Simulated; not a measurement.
## Geometry relaxation of Mg2CdSe3 (part 1 of 2)

Mg2CdSe3 (12 atoms in the cell), computed with DFT PBE, scalar-relativistic, plane waves, PAW, no spin polarisation.

The structure was made by a generator, so it may or may not be a known phase. Figures and captions count atoms from 1; the log counts them from 0 in places.

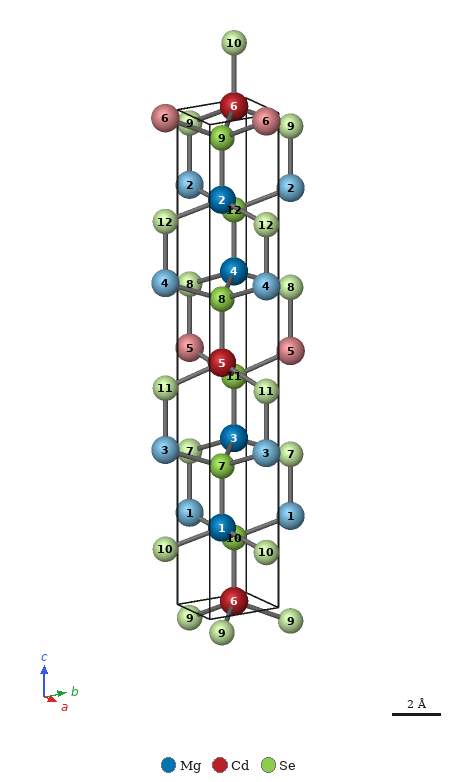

Figure 1. The input geometry (ball-and-stick view of the cell of the calculation, seen slightly off an axis; neighbours outside the cell are drawn fainter; atoms are numbered from 1 in the order of the input). An atom can appear more than once, as a periodic image. Near neighbours in the periodic cell (some may lie outside the picture): Mg has 4 Se at 2.60 to 2.61 Å; Cd has 4 Se at 2.66 to 2.68 Å; Se has 4 Mg at 2.60 to 2.61 Å; Se has 1 Cd at 2.68 Å and 3 Mg at 2.61 Å; Se has 3 Cd at 2.66 Å and 1 Mg at 2.61 Å.

## Input file
```yaml
crystal:
  lattice:
    - [4.3008488919, 0.0, 0.0]
    - [-2.1504244459, 3.7246443983, 0.0]
    - [0.0, 0.0, 20.8766175283]
  atoms:
    - { symbol: Mg, position: [0.6666666667, 0.3333333333, 0.1673957153] }
    - { symbol: Mg, position: [0.6666666667, 0.3333333333, 0.8302598496] }
    - { symbol: Mg, position: [0.3333333333, 0.6666666667, 0.3302598496] }
    - { symbol: Mg, position: [0.3333333333, 0.6666666667, 0.6673957153] }
    - { symbol: Cd, position: [0.6666666667, 0.3333333333, 0.5009146723] }
    - { symbol: Cd, position: [0.3333333333, 0.6666666667, 0.0009146723] }
    - { symbol: Se, position: [0.6666666667, 0.3333333333, 0.2919488533] }
    - { symbol: Se, position: [0.6666666667, 0.3333333333, 0.6293914004] }
    - { symbol: Se, position: [0.6666666667, 0.3333333333, 0.9550895092] }
    - { symbol: Se, position: [0.3333333333, 0.6666666667, 0.1293914004] }
    - { symbol: Se, position: [0.3333333333, 0.6666666667, 0.4550895092] }
    - { symbol: Se, position: [0.3333333333, 0.6666666667, 0.7919488533] }
basis:
  ecutwfc: 420
kpoints:
  mp_grid: { grid: [6, 6, 2] }
hamiltonian:
  xc: pbe
scf:
  occupations: { method: fixed }
output:
  forces: true
  stress: true
  eigenvalues: true
relax:
  adjacent_minimum: "off"
  f_tol: 0.001
  max_steps: 60
  cell: { stress_tol: 0.01 }
```

Launch command:
```bash
dft run input.yaml --threads 1 --pin off --max-ram 2560MiB --backend cpu --events-out ev --progress --plain --runs-dir out
```

## Output
```
Engine: dft, x86_64-unknown-linux-gnu
Pseudopotentials: kind: paw
Pseudopotential: Mg, paw, valence charge 10, recommended cutoff 420 eV (normal), Mg.paw
Pseudopotential: Cd, paw, valence charge 20, recommended cutoff 420 eV (normal), Cd.paw
Pseudopotential: Se, paw, valence charge 16, recommended cutoff 420 eV (normal), Se.paw
Functional definition: PBE
  parameter kappa = 0.804
  parameter beta = 0.06672455060314922
  exchange = pbe_x(kappa = kappa, mu = beta*pi^2/3)
  correlation = pbe_c(beta = beta)
Crystal: 12 atoms, lattice volume = 334.425 Å³
Basis set: ecut = 420 eV, 6495 PW (Γ), exchange–correlation on 60×60×288 points (8 copies of the dense FFT grid, shifted against one another)
Bands: 106, of which v1, the nominal top of the filled ones, is band 88 counted from 1 (87 counted from 0)
Symmetry: 12 space group operations
Space group: P63mc (ITA 186), of the structure as read, at distance tolerance 6.9e-5 Å
k-points: 14 of 72
Non-local potential: Mg, projectors of the file, l = 0: 3, l = 1: 2, l = 2: 1
Non-local potential: Cd, projectors of the file, l = 0: 3, l = 1: 2, l = 2: 2, l = 3: 1
Non-local potential: Se, projectors of the file, l = 0: 2, l = 1: 2, l = 2: 3, l = 3: 1
PAW form: soft (Blöchl's): semilocal exchange-correlation on the pseudo side does not see the compensation charge
PAW one-centre angular grid: Mg, 110 points (default); XC on 64 Gauss nodes
PAW one-centre angular grid: Cd, 590 points (default); XC on 64 Gauss nodes
PAW one-centre angular grid: Se, 590 points (default); XC on 64 Gauss nodes
Initial density: superposition of atomic densities (neutral atoms: chi_scale 0, normalization atom), corrected by the library's trained network
Initial wavefunctions: pseudopotential atomic-orbital guess
Functional: x = pbe(κ = 0.804, μ = 0.2195149727645171), c = pbe(β = 0.06672455060314922)
SCF iter   1: F=—  HF=-57031.149187 eV  |F-HF|=—  |Δ(HF+E_count)|=         —  Δρ=1.02e-3  dr2=2.53e-2  ethr=1.77e-3  ⟨swp⟩=4.9  Hψ=4369  notcnv=0  defer=217
preconditioner: auto → Resta (q_TF=auto, 2.451 Å⁻¹)  ε∞=3.5  [insulator: Δε(μ)=1.470 eV  Ē_g=10.649 eV  n_scr=82 (ndim 8)  ℏωp=16.7 eV  f_vac=0.162  ε∞_Penn≈3.5]
SCF iter   2: F=—  HF=-57031.146478 eV  |F-HF|=—  |Δ(HF+E_count)|=   2.71e-3  Δρ=4.70e-4  dr2=4.15e-3  ethr=1.44e-5  ⟨swp⟩=2.0  Hψ=2203  notcnv=0  defer=224
SCF iter   3: F=—  HF=-57031.145470 eV  |F-HF|=—  |Δ(HF+E_count)|=   1.01e-3  Δρ=2.19e-4  dr2=4.75e-4  ethr=2.36e-6  ⟨swp⟩=2.1  Hψ=1593  notcnv=0  defer=224
SCF iter   4: F=—  HF=-57031.145437 eV  |F-HF|=—  |Δ(HF+E_count)|=   3.27e-5  Δρ=1.05e-4  dr2=6.60e-5  ethr=2.70e-7  ⟨swp⟩=2.0  Hψ=2133  notcnv=0  defer=224
SCF iter   5: F=—  HF=-57031.145314 eV  |F-HF|=—  |Δ(HF+E_count)|=   1.23e-4  Δρ=3.51e-5  dr2=6.58e-6  ethr=3.75e-8  ⟨swp⟩=2.0  Hψ=2269  notcnv=0  defer=171
SCF iter   6: F=—  HF=-57031.145320 eV  |F-HF|=—  |Δ(HF+E_count)|=   5.24e-6  Δρ=1.28e-5  dr2=8.72e-7  ethr=3.74e-9  ⟨swp⟩=2.0  Hψ=2099  notcnv=0  defer=174
SCF iter   7: F=—  HF=-57031.145321 eV  |F-HF|=—  |Δ(HF+E_count)|=   1.10e-6  Δρ=4.87e-6  dr2=1.23e-7  ethr=4.95e-10  ⟨swp⟩=2.0  Hψ=2276  notcnv=0  defer=176
SCF iter   8: F=-57031.145321 eV  HF=-57031.145321 eV  |F-HF|=1.52e-8  |Δ(HF+E_count)|=   2.27e-7  Δρ=1.87e-6  dr2=1.63e-8  ethr=5.68e-11  ⟨swp⟩=11.6  Hψ=8062  notcnv=0
SCF 1 converged in 8 iterations: F = -57031.145321 eV  dr2 = 1.63e-8
  greatest PAW one-centre occupation: 1.000 electrons in one spin orbital (limit 2), on the Cd atom at site 5 (counted from 0), in its partial waves of l = 0
relax step   1: F+E_penalty+E_count = -57031.14532097 eV  Δ(F+E_penalty+E_count) = +0.000e0 eV  max|allowed force component| = 1.952e-3 eV/Å  Δτ_max = 0.0000 Å  P = -0.003 GPa  Ω = 334.425 Å³  (8 SCF iters, dr2 threshold 1.00e-7 eV, accepted)
Crystal: 12 atoms, lattice volume = 334.401 Å³
Initial density: handed on by an earlier stage of this run
Initial wavefunctions: those handed on with the density
iter 1 solved again at ethr=2.21e-9 eV; its pass at ethr=3.10e-3 eV (dr2=3.90e-6 eV) is discarded
SCF iter   1: F=—  HF=-57031.145244 eV  |F-HF|=—  |Δ(HF+E_count)|=         —  Δρ=3.50e-5  dr2=3.93e-6  ethr=2.21e-9  ⟨swp⟩=2.3  Hψ=4850  notcnv=0  defer=169
preconditioner: auto → Resta (q_TF=auto, 2.452 Å⁻¹)  ε∞=3.5  [insulator: Δε(μ)=1.548 eV  Ē_g=10.671 eV  n_scr=82 (ndim 8)  ℏωp=16.7 eV  f_vac=0.161  ε∞_Penn≈3.5]
SCF iter   2: F=—  HF=-57031.145324 eV  |F-HF|=—  |Δ(HF+E_count)|=   7.97e-5  Δρ=1.67e-5  dr2=4.97e-7  ethr=2.21e-9  ⟨swp⟩=2.0  Hψ=2519  notcnv=0  defer=169
SCF iter   3: F=—  HF=-57031.145324 eV  |F-HF|=—  |Δ(HF+E_count)|=   2.66e-8  Δρ=4.52e-6  dr2=4.26e-8  ethr=2.82e-10  ⟨swp⟩=2.0  Hψ=2323  notcnv=0  defer=169
SCF iter   4: F=—  HF=-57031.145324 eV  |F-HF|=—  |Δ(HF+E_count)|=   2.52e-8  Δρ=1.13e-6  dr2=4.41e-9  ethr=2.42e-11  ⟨swp⟩=2.0  Hψ=2379  notcnv=0  defer=169
SCF iter   5: F=—  HF=-57031.145324 eV  |F-HF|=—  |Δ(HF+E_count)|=   1.63e-9  Δρ=4.05e-7  dr2=6.74e-10  ethr=2.51e-12  ⟨swp⟩=2.0  Hψ=2463  notcnv=0  defer=169
SCF iter   6: F=-57031.145324 eV  HF=-57031.145324 eV  |F-HF|=1.02e-10  |Δ(HF+E_count)|=  2.33e-10  Δρ=1.15e-7  dr2=8.32e-11  ethr=1.00e-12  ⟨swp⟩=7.0  Hψ=6794  notcnv=0
SCF 2 converged in 6 iterations: F = -57031.145324 eV  dr2 = 8.32e-11
relax step   2: F+E_penalty+E_count = -57031.14532412 eV  Δ(F+E_penalty+E_count) = -3.159e-6 eV  max|allowed force component| = 1.462e-3 eV/Å  Δτ_max = 0.0006 Å  P = -0.001 GPa  Ω = 334.401 Å³  energy of the carried Pulay correction = +2.261e-6 eV  (6 SCF iters, dr2 threshold 2.38e-10 eV, accepted)
Crystal: 12 atoms, lattice volume = 334.400 Å³
iter 1 solved again at ethr=3.10e-10 eV; its pass at ethr=3.10e-3 eV (dr2=5.45e-7 eV) is discarded
SCF iter   1: F=—  HF=-57031.145245 eV  |F-HF|=—  |Δ(HF+E_count)|=         —  Δρ=1.52e-5  dr2=5.51e-7  ethr=3.10e-10  ⟨swp⟩=2.0  Hψ=4774  notcnv=0  defer=78
SCF iter   2: F=—  HF=-57031.145325 eV  |F-HF|=—  |Δ(HF+E_count)|=   8.02e-5  Δρ=6.67e-6  dr2=9.60e-8  ethr=3.10e-10  ⟨swp⟩=2.0  Hψ=2519  notcnv=0  defer=78
SCF iter   3: F=—  HF=-57031.145325 eV  |F-HF|=—  |Δ(HF+E_count)|=   1.00e-8  Δρ=1.46e-6  dr2=7.63e-9  ethr=5.45e-11  ⟨swp⟩=2.0  Hψ=2379  notcnv=0  defer=78
SCF iter   4: F=—  HF=-57031.145325 eV  |F-HF|=—  |Δ(HF+E_count)|=   1.27e-9  Δρ=5.87e-7  dr2=1.03e-9  ethr=4.33e-12  ⟨swp⟩=2.0  Hψ=2379  notcnv=0  defer=78
SCF iter   5: F=—  HF=-57031.145325 eV  |F-HF|=—  |Δ(HF+E_count)|=  5.68e-10  Δρ=1.97e-7  dr2=1.78e-10  ethr=1.00e-12  ⟨swp⟩=2.0  Hψ=2379  notcnv=0  defer=78
SCF iter   6: F=-57031.145325 eV  HF=-57031.145325 eV  |F-HF|=0.00e0  |Δ(HF+E_count)|=  2.91e-11  Δρ=6.40e-8  dr2=2.92e-11  ethr=1.00e-12  ⟨swp⟩=6.4  Hψ=6436  notcnv=0
SCF 3 converged in 6 iterations: F = -57031.145325 eV  dr2 = 2.92e-11
relax step   3: F+E_penalty+E_count = -57031.14532496 eV  Δ(F+E_penalty+E_count) = -8.383e-7 eV  max|allowed force component| = 5.970e-5 eV/Å  Δτ_max = 0.0002 Å  P = -0.000 GPa  Ω = 334.400 Å³  energy of the carried Pulay correction = +2.418e-6 eV  (6 SCF iters, dr2 threshold 1.34e-10 eV, accepted)
Initial wavefunctions: pseudopotential atomic-orbital guess (no wavefunctions were taken with the density)
iter 1 solved again at ethr=4.46e-8 eV; its pass at ethr=3.10e-3 eV (dr2=7.86e-5 eV) is discarded
SCF iter   1: F=—  HF=-57031.145469 eV  |F-HF|=—  |Δ(HF+E_count)|=         —  Δρ=2.44e-6  dr2=2.07e-8  ethr=4.46e-8  ⟨swp⟩=3.6  Hψ=7958  notcnv=0  defer=224
preconditioner: auto → Resta (q_TF=auto, 2.452 Å⁻¹)  ε∞=3.5  [insulator: Δε(μ)=1.548 eV  Ē_g=10.678 eV  n_scr=82 (ndim 8)  ℏωp=16.7 eV  f_vac=0.161  ε∞_Penn≈3.5]
SCF iter   2: F=—  HF=-57031.145325 eV  |F-HF|=—  |Δ(HF+E_count)|=   1.44e-4  Δρ=1.20e-6  dr2=6.99e-9  ethr=1.18e-11  ⟨swp⟩=3.0  Hψ=3625  notcnv=0  defer=210
SCF iter   3: F=—  HF=-57031.145325 eV  |F-HF|=—  |Δ(HF+E_count)|=  8.00e-11  Δρ=7.92e-7  dr2=2.59e-9  ethr=3.97e-12  ⟨swp⟩=2.0  Hψ=1463  notcnv=0  defer=210
SCF iter   4: F=—  HF=-57031.145325 eV  |F-HF|=—  |Δ(HF+E_count)|=  2.84e-10  Δρ=5.37e-7  dr2=1.02e-9  ethr=1.47e-12  ⟨swp⟩=2.0  Hψ=1444  notcnv=0  defer=210
SCF iter   5: F=—  HF=-57031.145325 eV  |F-HF|=—  |Δ(HF+E_count)|=  2.04e-10  Δρ=3.85e-7  dr2=5.00e-10  ethr=1.00e-12  ⟨swp⟩=1.0  Hψ=1315  notcnv=0  defer=210
SCF iter   6: F=—  HF=-57031.145325 eV  |F-HF|=—  |Δ(HF+E_count)|=  1.02e-10  Δρ=2.75e-7  dr2=2.71e-10  ethr=1.00e-12  ⟨swp⟩=1.0  Hψ=1315  notcnv=0  defer=210
SCF iter   7: F=—  HF=-57031.145325 eV  |F-HF|=—  |Δ(HF+E_count)|=  8.73e-11  Δρ=1.12e-7  dr2=4.60e-11  ethr=1.00e-12  ⟨swp⟩=1.0  Hψ=1315  notcnv=0  defer=210
SCF iter   8: F=—  HF=-57031.145325 eV  |F-HF|=—  |Δ(HF+E_count)|=  2.18e-11  Δρ=8.62e-8  dr2=2.70e-11  ethr=1.00e-12  ⟨swp⟩=1.0  Hψ=1315  notcnv=0  defer=210
SCF iter   9: F=-57031.145325 eV  HF=-57031.145325 eV  |F-HF|=0.00e0  |Δ(HF+E_count)|=  7.28e-12  Δρ=2.43e-8  dr2=2.03e-12  ethr=1.00e-12  ⟨swp⟩=11.6  Hψ=8921  notcnv=0
SCF 4 converged in 9 iterations: F = -57031.145325 eV  dr2 = 2.03e-12
relax step   4: F+E_penalty+E_count = -57031.14532496 eV  Δ(F+E_penalty+E_count) = -1.455e-11 eV  max|allowed force component| = 5.965e-5 eV/Å  Δτ_max = 0.0000 Å  P = -0.000 GPa  Ω = 334.400 Å³  stress off target by 4.03e-4 GPa  SCF on the basis re-selected at this cell (its energy is not comparable with the rows above)  (9 SCF iters)
```

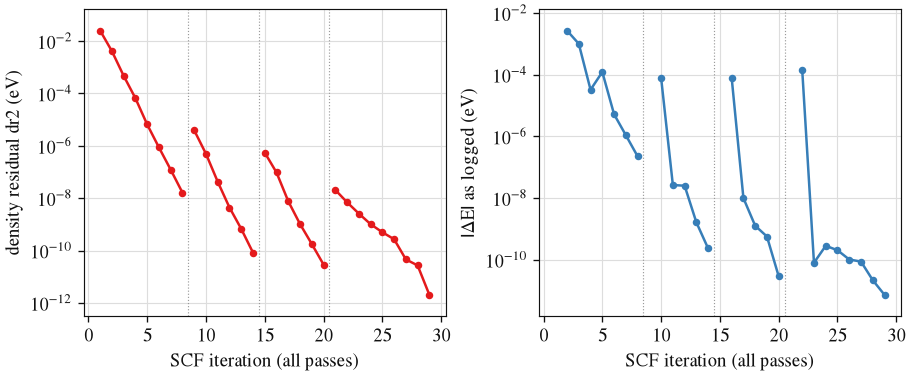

Figure 2. Convergence of the self-consistent field: density residual dr2 and size of the energy change against the SCF iteration. The dotted lines part the SCF passes of the relaxation: geometry steps, rejected trials and re-solves on a re-selected basis. The passes take 8, 6, 6 and 9 iterations.

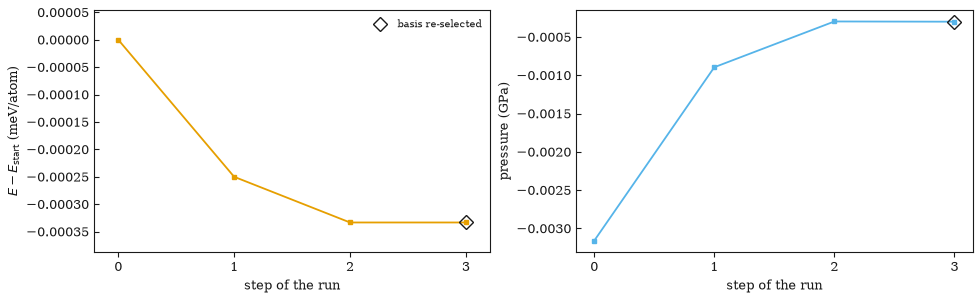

Figure 3. Progress of the relaxation, step by step (the first geometry is step 0 here and step 1 in the log). Over 2 geometry steps the energy falls by next to nothing (0.0 meV per atom). The largest force component goes from 0.002 to under 0.0001 eV/Å. The pressure goes from 0.00 to 0.00 GPa. No atom moves by more than 0.005 Å. The cell stays as it was. The space group stays P6_3mc (No. 186). A last SCF at the same geometry on a re-selected plane-wave basis shifts the energy by next to nothing (0.0 meV per atom). (Atoms are counted from 1 in the order of the input.)

```
basis re-selected at this cell: Δ(F+E_penalty+E_count) = -1.455e-11 eV, ΔP = -0.000 GPa vs the last step (what re-selecting the basis moved, of the pressure what is left beyond the Pulay correction that the steps carried, after the strain that the cell walked since its last selection, with what the two solves' SCF thresholds leave and, on support functions, any second-order correction that the steps lacked; it is no measure of the basis error at this ecutwfc). This SCF's stress stands 4.03e-4 GPa from its target on what of the cell is left free (relax.cell.stress_tol is 1.00e-2 GPa) and its largest allowed force component is 5.97e-5 eV/Å (relax.f_tol is 1.00e-3 eV/Å): within both
SCF converged after 9 iterations
Free energy (F): -57031.145325 eV
Harris-Foulkes:  -57031.145325 eV  (|F-HF|=0.00e0)
Internal energy: -57031.145325 eV  (E = F + TS)
E sigma→0 (E₀):  -57031.145325 eV
Fermi energy:    5.174542 eV
--- Per-component energies (eV) ---
  E_band       = -4961.856015
  E_kinetic    = 2026.881300
  E_local      = -31647.965492  (includes V_loc(G=0)·N_el)
  E_nonlocal   = -3129.011966
  E_hartree    = 14424.862419
  E_xc         = -1096.510660
  E_vxc        = -1184.209427  (∫ρ·V_xc dr)
  E_paw        = -20803.480220  (= ΣΔE_a)
  E_vpaw       = 122.728253  (= ΣTr[D̂ρ^β])
  E_aug_tail   = -0.003546  (compensation charges beyond the density's cutoff)
  E_ewald      = -16805.917160
  E_smearing   = -0.000000  (= −TS)
  E_closure    = 0.000000  (closes the sum)
  Σ components = -57031.145325   (vs F -57031.145325, Δ=0.00e0)
--- Forces (eV/Å), atoms counted from 1 ---
  atom   1  Mg     0.00000000     0.00000000    -0.00005782
  atom   2  Mg     0.00000000     0.00000000    -0.00002926
  atom   3  Mg    -0.00000000    -0.00000000    -0.00002926
  atom   4  Mg    -0.00000000     0.00000000    -0.00005782
  atom   5  Cd     0.00000000     0.00000000    -0.00001003
  atom   6  Cd    -0.00000000    -0.00000000    -0.00001003
  atom   7  Se     0.00000000     0.00000000     0.00005294
  atom   8  Se     0.00000000    -0.00000000    -0.00001146
  atom   9  Se     0.00000000    -0.00000000     0.00006046
  atom  10  Se    -0.00000000     0.00000000    -0.00001146
  atom  11  Se    -0.00000000     0.00000000     0.00006046
  atom  12  Se    -0.00000000     0.00000000     0.00005294
  max |Σ_I F_I| component: 9.64e-6 eV/Å
```

Cost: the PBE cell relaxation behind this (12 atoms in its input) took 5.1 min of wall time on one thread of Intel Xeon at 2.5 GHz (Skylake/Cascade Lake), with a peak memory of 0.78 GiB. The host was shared with other jobs. The program was a development build.
